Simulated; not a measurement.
# Tc of SnAs (Fm-3m) from its phonons

Wanted: λ, ω_log and Tc of SnAs (Fm-3m). The cell shown first is a relaxed one, from steps not shown here.

Program: an electronic-structure code. Level of theory: DFT PBEsol, scalar-relativistic, plane waves, PseudoDojo norm-conserving pseudopotentials, in the first sound run; inputs show where later runs differ. Results are calculated unless marked as measured.

**Measured values to reproduce.**

For SnAs (Bridgman-grown crystal No. 1), “Electronic Band Structure and Superconducting Properties of SnAs” (2019, arxiv:1910.07426) gives, by resistivity: superconducting transition temperature (resistive transition in zero field) 3.6 K.

**1. The cell after earlier relaxation steps**

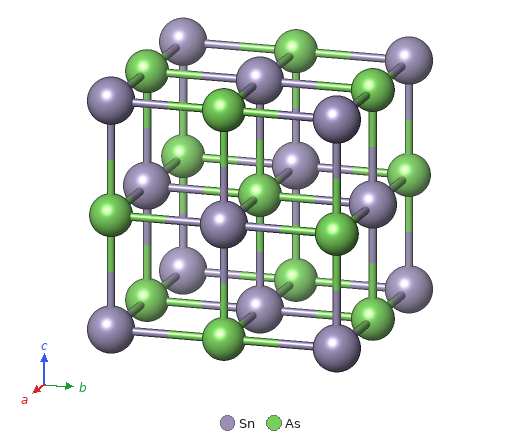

Start, viewed slightly off an axis; tin purple, arsenic green. This picture shows the conventional cell, with its axes. Some periodic images of atoms are drawn too.

**2. Coupling and resistivity: PseudoDojo files**

The run that gives the couplings also evaluates McMillan's and Allen and Dynes's formulas and, where asked, the Eliashberg equations, over a range of μ*.

input.yaml reads:

```yaml
crystal:
  lattice:
    - [0.0, 2.8566523363, 2.8566523363]
    - [2.8566523363, 0.0, 2.8566523363]
    - [2.8566523363, 2.8566523363, 0.0]
  atoms:
    - { symbol: Sn, position: [0.0, 0.0, 0.0] }
    - { symbol: As, position: [0.5, 0.5, 0.5] }
kpoints:
  mp_grid: { grid: [6, 6, 6] }
hamiltonian:
  xc: pbesol
  pseudopotentials: { kind: nc, accuracy: standard }
scf:
  occupations: { method: methfessel_paxton, width: 0.2 }
output:
  eigenvalues: true
phonons:
  method: dfpt
  qmesh: [2, 2, 2]
  temperatures: { t_max: 1000, t_step: 50 }
  qpath:
    path:
      - [[0.0, 0.0, 0.0], [0.5, 0.0, 0.5], [0.625, 0.25, 0.625]]
      - [[0.375, 0.375, 0.75], [0.0, 0.0, 0.0], [0.5, 0.5, 0.5], [0.5, 0.25, 0.75], [0.5, 0.0, 0.5]]
    npoints: 10
  electrical_resistivity:
    mesh: [12, 12, 12]
    temperatures: [20.0, 50.0, 80.0, 100.0, 150.0, 200.0, 273.0, 300.0, 400.0, 500.0, 600.0, 800.0]
  superconductivity: { mesh: [12, 12, 12], eliashberg_equations: false }
```

Started as:

```console
dft run input.yaml --threads 4 --pin off --max-ram 10240MiB --backend cpu --events-out ev --progress --plain --runs-dir out
```

Numbers of over 12 decimals in the logs are rounded to 6 here.

Log:

```text
Engine: dft, aarch64-unknown-linux-gnu
Pseudopotentials: kind: nc
Pseudopotential: Sn, nc, valence charge 14, recommended cutoff 979.609905 eV (normal), Sn.nc.paw (PseudoDojo's, or run here from an input of PseudoDojo's; its table is named by hamiltonian.pseudopotentials.accuracy)
Pseudopotential: As, nc, valence charge 15, recommended cutoff 1142.878222 eV (normal), As.nc.paw (PseudoDojo's, or run here from an input of PseudoDojo's; its table is named by hamiltonian.pseudopotentials.accuracy)
Functional definition: PBEsol
  exchange = pbesol_x
  correlation = pbesol_c
Crystal: 2 atoms, lattice volume = 46.623 Å³
Basis set: ecut = 1142.878222 eV, 4111 PW (Γ), exchange–correlation on 90×90×90 points (8 copies of the dense FFT grid, shifted against one another)
Bands: 19, of which v1, the nominal top of the filled ones, is band 15 counted from 1 (14 counted from 0)
Symmetry: 48 space group operations
k-points: 16 of 216
Non-local potential: Sn, projectors of the file, l = 0: 2, l = 1: 2, l = 2: 2, l = 3: 2
Non-local potential: As, projectors of the file, l = 0: 2, l = 1: 2, l = 2: 2
Initial density: superposition of atomic densities (chi_scale 0.1, normalization cell, long waves kept (reshape's long-wave potential 0.00 eV rms))
Initial wavefunctions: pseudopotential atomic-orbital guess
Functional: x = pbesol(κ = 0.804, μ = 0.123457), c = pbesol(β = 0.046)
SCF iter   1: F=—  HF=-5023.181066 eV  |F-HF|=—  |Δ(HF+E_count)|=         —  Δρ=2.03e-2  dr2=1.30e-1  ethr=3.10e-3  ⟨swp⟩=5.3  Hψ=1388  notcnv=0
preconditioner: auto → none  [insulator: Δε(μ)=0.205 eV  Ē_g=18.283 eV  σ=0.200 eV  W_gap=0.75  n_scr=14 (ndim 8)  ℏωp=23.7 eV  f_vac=0.000  D(μ)=0.83/eV (n_scr^D=0)  ε∞_Penn≈2.7]
SCF iter   2: F=—  HF=-5023.152172 eV  |F-HF|=—  |Δ(HF+E_count)|=   2.89e-2  S|Δr|=    0.00e0  Δρ=8.66e-3  dr2=2.29e-2  ethr=4.47e-4  ⟨swp⟩=1.4  Hψ=531  notcnv=0
SCF iter   3: F=—  HF=-5023.149861 eV  |F-HF|=—  |Δ(HF+E_count)|=   2.31e-3  S|Δr|=    0.00e0  Δρ=1.41e-3  dr2=5.23e-4  ethr=7.91e-5  ⟨swp⟩=2.0  Hψ=443  notcnv=0
SCF iter   4: F=—  HF=-5023.149856 eV  |F-HF|=—  |Δ(HF+E_count)|=   4.94e-6  S|Δr|=    0.00e0  Δρ=4.54e-4  dr2=1.93e-4  ethr=1.80e-6  ⟨swp⟩=2.1  Hψ=532  notcnv=0
SCF iter   5: F=—  HF=-5023.149783 eV  |F-HF|=—  |Δ(HF+E_count)|=   7.27e-5  S|Δr|=    0.00e0  Δρ=6.04e-5  dr2=6.00e-7  ethr=6.66e-7  ⟨swp⟩=2.2  Hψ=385  notcnv=0
SCF iter   6: F=—  HF=-5023.149698 eV  |F-HF|=—  |Δ(HF+E_count)|=   8.45e-5  S|Δr|=    0.00e0  Δρ=2.15e-5  dr2=4.83e-8  ethr=2.07e-9  ⟨swp⟩=2.0  Hψ=524  notcnv=0
SCF iter   7: F=—  HF=-5023.149698 eV  |F-HF|=—  |Δ(HF+E_count)|=   1.02e-8  S|Δr|=    0.00e0  Δρ=5.46e-6  dr2=4.63e-9  ethr=1.66e-10  ⟨swp⟩=2.0  Hψ=532  notcnv=0
SCF iter   8: F=—  HF=-5023.149698 eV  |F-HF|=—  |Δ(HF+E_count)|=   2.33e-9  S|Δr|=    0.00e0  Δρ=1.30e-6  dr2=2.57e-10  ethr=1.60e-11  ⟨swp⟩=2.0  Hψ=422  notcnv=0
SCF iter   9: F=-5023.149698 eV  HF=-5023.149698 eV  |F-HF|=3.64e-12  |Δ(HF+E_count)|=  1.56e-10  S|Δr|=    0.00e0  Δρ=1.51e-7  dr2=5.89e-12  ethr=1.00e-12  ⟨swp⟩=6.4  Hψ=1558  notcnv=0
SCF 1 converged in 9 iterations: F = -5023.149698 eV  dr2 = 5.89e-12
phonons: the bands overlap, so this run is a metal and interpolates without the dipole-dipole term. If the crystal is really an insulator or semiconductor, its LO-TO splitting is missing
NSCF: frozen V_eff on 16 k-points
NSCF: frozen V_eff on 30 k-points
DFPT response loops at q = (0, 0, 0) (fractional): preconditioner auto → Kerker (q_TF=auto, 2.521 Å⁻¹) (partly filled bands, converged f_vac=0.000); β = 1.00, the filter's whole step (`scf.mixing.beta` (0.50) is not read by the response loops under this deck's `scf.mixing.preconditioner`; to damp them name `kerker` or `kerker_dos`, under which they read `scf.mixing.beta`, and type it under 1.00, their step now; both keys bind the ground state too); Broyden in place of MSR1
NSCF: frozen V_eff on 136 k-points
DFPT response loops at q = (0, 0, -0.5) (fractional): mixed as the last ones told, above
NSCF: frozen V_eff on 92 k-points
DFPT response loops at q = (0, -0.5, -0.5) (fractional): mixed as the last ones told, above
SCF iter   1: F=—  HF=-5023.181066 eV  |F-HF|=—  |Δ(HF+E_count)|=         —  Δρ=2.03e-2  dr2=1.30e-1  ethr=3.10e-3  ⟨swp⟩=5.3  Hψ=1388  notcnv=0
SCF iter   2: F=—  HF=-5023.152172 eV  |F-HF|=—  |Δ(HF+E_count)|=   2.89e-2  S|Δr|=    0.00e0  Δρ=8.66e-3  dr2=2.29e-2  ethr=4.47e-4  ⟨swp⟩=1.4  Hψ=531  notcnv=0
SCF iter   3: F=—  HF=-5023.149861 eV  |F-HF|=—  |Δ(HF+E_count)|=   2.31e-3  S|Δr|=    0.00e0  Δρ=1.41e-3  dr2=5.23e-4  ethr=7.91e-5  ⟨swp⟩=2.0  Hψ=443  notcnv=0
SCF iter   4: F=—  HF=-5023.149856 eV  |F-HF|=—  |Δ(HF+E_count)|=   4.94e-6  S|Δr|=    0.00e0  Δρ=4.54e-4  dr2=1.93e-4  ethr=1.80e-6  ⟨swp⟩=2.1  Hψ=532  notcnv=0
SCF iter   5: F=—  HF=-5023.149783 eV  |F-HF|=—  |Δ(HF+E_count)|=   7.27e-5  S|Δr|=    0.00e0  Δρ=6.04e-5  dr2=6.00e-7  ethr=6.66e-7  ⟨swp⟩=2.2  Hψ=385  notcnv=0
SCF iter   6: F=—  HF=-5023.149698 eV  |F-HF|=—  |Δ(HF+E_count)|=   8.45e-5  S|Δr|=    0.00e0  Δρ=2.15e-5  dr2=4.83e-8  ethr=2.07e-9  ⟨swp⟩=2.0  Hψ=524  notcnv=0
SCF iter   7: F=—  HF=-5023.149698 eV  |F-HF|=—  |Δ(HF+E_count)|=   1.02e-8  S|Δr|=    0.00e0  Δρ=5.46e-6  dr2=4.63e-9  ethr=1.66e-10  ⟨swp⟩=2.0  Hψ=532  notcnv=0
SCF iter   8: F=—  HF=-5023.149698 eV  |F-HF|=—  |Δ(HF+E_count)|=   2.33e-9  S|Δr|=    0.00e0  Δρ=1.30e-6  dr2=2.57e-10  ethr=1.60e-11  ⟨swp⟩=2.0  Hψ=422  notcnv=0
SCF iter   9: F=-5023.149698 eV  HF=-5023.149698 eV  |F-HF|=4.55e-12  |Δ(HF+E_count)|=  1.56e-10  S|Δr|=    0.00e0  Δρ=1.51e-7  dr2=5.88e-12  ethr=1.00e-12  ⟨swp⟩=1.9  Hψ=834  notcnv=0
SCF 2 converged in 9 iterations: F = -5023.149698 eV  dr2 = 5.88e-12
NSCF: frozen V_eff on 16 k-points
NSCF: frozen V_eff on 29 k-points
[...]
SCF converged after 9 iterations
Stability not checked: this state was not tested for a lower state beside it, because cold or Methfessel-Paxton smearing, or corrected tetrahedra, fill the levels in a way that the test cannot read (fill_not_monotonic; see scf.lower_state_search)
Free energy (F): -5023.149698 eV
Harris-Foulkes:  -5023.149698 eV  (|F-HF|=3.64e-12)
Internal energy: -5023.152184 eV  (E = F + TS)
E sigma→0 (E₀):  -5023.150320 eV
Entropy (-TS):   0.002486 eV (1.243 meV/atom)
Fermi energy:    11.018585 eV
--- Per-component energies (eV) ---
  E_band       = -290.860127
  E_kinetic    = 3350.415368
  E_local      = -2908.880692  (includes V_loc(G=0)·N_el)
  E_nonlocal   = -2485.271694
  E_hartree    = 1264.626264
  E_xc         = -1234.826296
  E_vxc        = -776.375772  (∫ρ·V_xc dr)
  E_ewald      = -3009.215133
  E_smearing   = 0.002486  (= −TS)
[...]
300.00      8.4143e0              no      8.4143e0      8.4143e0      8.4143e0        8.5012e0          7.7543e0
    400.00      1.1377e1              no      1.1377e1      1.1377e1      1.1377e1        1.1494e1          1.0480e1
    500.00      1.4324e1              no      1.4324e1      1.4324e1      1.4324e1        1.4477e1          1.3195e1
    600.00      1.7274e1              no      1.7274e1      1.7274e1      1.7274e1        1.7469e1          1.5914e1
    800.00      2.3239e1              no      2.3239e1      2.3239e1      2.3239e1        2.3535e1          2.1420e1
  mean free path at 20 K (of a tensor a third of its trace): 7634 nm by what each carries, 6393 by the Fermi surface alone
  Hall coefficient in a weak field at 20 K (a third of the trace): -1.919e-10 m³/C (as a tensor it moves by 16.1 % between the two finest meshes); by each state's relaxation time: -1.835e-10 m³/C; by a constant relaxation time: -1.836e-10 m³/C
  mean free path at 50 K (of a tensor a third of its trace): 249 nm by what each carries, 209 by the Fermi surface alone
  Hall coefficient in a weak field at 50 K (a third of the trace): -2.018e-10 m³/C (as a tensor it moves by 15.0 % between the two finest meshes); by each state's relaxation time: -1.907e-10 m³/C; by a constant relaxation time: -1.830e-10 m³/C
  mean free path at 80 K (of a tensor a third of its trace): 74.4 nm by what each carries, 67.0 by the Fermi surface alone
  Hall coefficient in a weak field at 80 K (a third of the trace): -1.933e-10 m³/C (as a tensor it moves by 13.6 % between the two finest meshes); by each state's relaxation time: -1.877e-10 m³/C; by a constant relaxation time: -1.826e-10 m³/C
  mean free path at 100 K (of a tensor a third of its trace): 48.6 nm by what each carries, 45.1 by the Fermi surface alone
  Hall coefficient in a weak field at 100 K (a third of the trace): -1.881e-10 m³/C (as a tensor it moves by 12.9 % between the two finest meshes); by each state's relaxation time: -1.853e-10 m³/C; by a constant relaxation time: -1.824e-10 m³/C
  mean free path at 150 K (of a tensor a third of its trace): 26.6 nm by what each carries, 25.4 by the Fermi surface alone
  Hall coefficient in a weak field at 150 K (a third of the trace): -1.833e-10 m³/C (as a tensor it moves by 12.1 % between the two finest meshes); by each state's relaxation time: -1.828e-10 m³/C; by a constant relaxation time: -1.821e-10 m³/C
  mean free path at 200 K (of a tensor a third of its trace): 18.8 nm by what each carries, 18.0 by the Fermi surface alone
  Hall coefficient in a weak field at 200 K (a third of the trace): -1.822e-10 m³/C (as a tensor it moves by 11.9 % between the two finest meshes); by each state's relaxation time: -1.822e-10 m³/C; by a constant relaxation time: -1.820e-10 m³/C
  mean free path at 273 K (of a tensor a third of its trace): 13.3 nm by what each carries, 12.8 by the Fermi surface alone
  Hall coefficient in a weak field at 273 K (a third of the trace): -1.819e-10 m³/C (as a tensor it moves by 11.9 % between the two finest meshes); by each state's relaxation time: -1.820e-10 m³/C; by a constant relaxation time: -1.820e-10 m³/C
  mean free path at 300 K (of a tensor a third of its trace): 12.0 nm by what each carries, 11.6 by the Fermi surface alone
  Hall coefficient in a weak field at 300 K (a third of the trace): -1.819e-10 m³/C (as a tensor it moves by 11.9 % between the two finest meshes); by each state's relaxation time: -1.821e-10 m³/C; by a constant relaxation time: -1.820e-10 m³/C
  mean free path at 400 K (of a tensor a third of its trace): 8.89 nm by what each carries, 8.55 by the Fermi surface alone
  Hall coefficient in a weak field at 400 K (a third of the trace): -1.819e-10 m³/C (as a tensor it moves by 11.9 % between the two finest meshes); by each state's relaxation time: -1.822e-10 m³/C; by a constant relaxation time: -1.820e-10 m³/C
  mean free path at 500 K (of a tensor a third of its trace): 7.06 nm by what each carries, 6.79 by the Fermi surface alone
  Hall coefficient in a weak field at 500 K (a third of the trace): -1.821e-10 m³/C (as a tensor it moves by 11.8 % between the two finest meshes); by each state's relaxation time: -1.824e-10 m³/C; by a constant relaxation time: -1.821e-10 m³/C
  mean free path at 600 K (of a tensor a third of its trace): 5.87 nm by what each carries, 5.63 by the Fermi surface alone
  Hall coefficient in a weak field at 600 K (a third of the trace): -1.822e-10 m³/C (as a tensor it moves by 11.6 % between the two finest meshes); by each state's relaxation time: -1.825e-10 m³/C; by a constant relaxation time: -1.822e-10 m³/C
  mean free path at 800 K (of a tensor a third of its trace): 4.37 nm by what each carries, 4.19 by the Fermi surface alone
  Hall coefficient in a weak field at 800 K (a third of the trace): -1.823e-10 m³/C (as a tensor it moves by 11.2 % between the two finest meshes); by each state's relaxation time: -1.827e-10 m³/C; by a constant relaxation time: -1.824e-10 m³/C
  the resistivity times a path that all electrons share, by the Fermi surface of the deck's mesh alone (a third of the trace): 9.726e-16 Ω·m²
  not converged in the mesh (λ; λ_tr; the resistivity at 20 K by 24.67 %; the resistivity at 50 K by 43.19 %; the resistivity at 80 K by 43.61 %; the resistivity at 100 K by 43.83 %; the resistivity at 150 K by 44.30 %; the resistivity at 200 K by 44.78 %; the resistivity at 273 K by 45.58 %; the resistivity at 300 K by 45.91 %; the resistivity at 400 K by 47.29 %; the resistivity at 500 K by 48.78 %; the resistivity [...]
  vibrations of 8 cells: unjudged by the run; compare a larger repeat
  the changes of the potential over all sites missed a rigid shift's by 0.00 % (the site terms' by 0.00 %)
  at the force constants' own smearing the fine mesh and the k-points of their solves give squared frequencies that differ by 42.3 % of the larger at the most, at (0, -0.5, -0.5)
--- Superconductivity: potentials and phonons of a 2×2×2 supercell ---
  pairing by harmonic phonons, in the closed forms alone; spin fluctuations are left out, and so is spin–orbit coupling
           mesh         λ    ħω_log (meV)  μ* declared at (meV)
       12×12×12    0.4757          13.969               15.047
          6×6×6    0.5510          14.047               15.042
          3×3×3    0.6622          13.693               15.077
  λ by the species' shares of the modes' patterns: Sn 0.1978, As 0.2779
  transition temperature on the deck's mesh (K), isotropic and anisotropic, restricted to the Fermi surface (FSR) and over the full bandwidth (FBW), and the last with the density of states resolved in a narrower window:
        μ*   McMillan   Allen–Dynes      iso. FSR      iso. FBW    aniso. FSR    aniso. FBW  narrow window
      0.08      2.185         2.230             -             -             -             -              -
      0.10      1.605         1.636             -             -             -             -              -
      0.12      1.122         1.141             -             -             -             -              -
      0.13      0.917         0.932             -             -             -             -              -
      0.14      0.736         0.748             -             -             -             -              -
      0.16      0.445         0.452             -             -             -             -              -
      0.20      0.114         0.115             -             -             -             -              -
  not judged without the Eliashberg equations: between neighbouring meshes, the two finest first, λ moves by 15.82 % and 20.18 %
  vibrations of 8 cells: unjudged by the run; compare a larger repeat
  the changes of the potential over all sites missed a rigid shift's by 0.00 % (the site terms' by 0.00 %)
  at the force constants' own smearing the fine mesh and the k-points of their solves give squared frequencies that differ by 42.3 % of the larger at the most, at (0, -0.5, -0.5)
```

The job ended after 94 s (4 threads of Arm Neoverse V2, shared host; peak memory 1.9 GiB; 6 min of CPU time).

In the SCF lines HF is the Harris–Foulkes energy and dr2 the Hartree energy of the density residual, in eV; the loop may stop once dr2 is under the threshold and the program's other checks hold. Hψ counts applications of the Hamiltonian.

This step gave:

- volume per atom: 23.31 Å³
- metallic on mesh: yes
- gap on the k-mesh: 0 eV
- zero point energy: 0.03835 eV/cell
- share of imaginary modes in the plain interpolation between solved wavevectors: 0
- highest frequency, solved or plainly interpolated: 155.5 cm⁻¹
- Debye temperature (second moment): 197 K
- resistivity at 300 K: 8.414 μΩ cm
- coupling constant λ: 0.4757
- density of states at the Fermi level: 0.3326 states/eV a spin and cell
- log mean phonon energy ħω_log: 13.97 meV
- transport coupling constant λ_tr: 0.5222, 0.5222, 0.5222 (xx, yy, zz)
- Drude plasma energy: 8.495, 8.495, 8.495 eV (xx, yy, zz)
- resistivity times mean free path: 9.726, 9.726, 9.726 × 10⁻¹⁶ Ω m² (xx, yy, zz)
- second-moment phonon energy ħω₂: 15.05 meV
- coupling λ by branch: 0.0376, 0.0536, 0.0599, 0.124, 0.0989, 0.102 (branches by rank of frequency)

Transition temperatures:

```
  μ*  McMillan Tc (K)  Allen–Dynes Tc (K)
0.08             2.19                2.23
 0.1             1.61                1.64
0.12             1.12                1.14
0.13            0.917               0.932
0.14            0.736               0.748
0.16            0.445               0.452
 0.2            0.114               0.115
```

(Part 1 of 3 ends here.)

[Logs are printed without paths, hosts, clocks, repeated set-up lines and the standing remarks that a program may print on its own settings, such as how far it seeks lower states.]

[Hosts, paths, dates, database ids (printed as entryN), source tags and the programs' standing remarks are cut or masked in the printed files.]
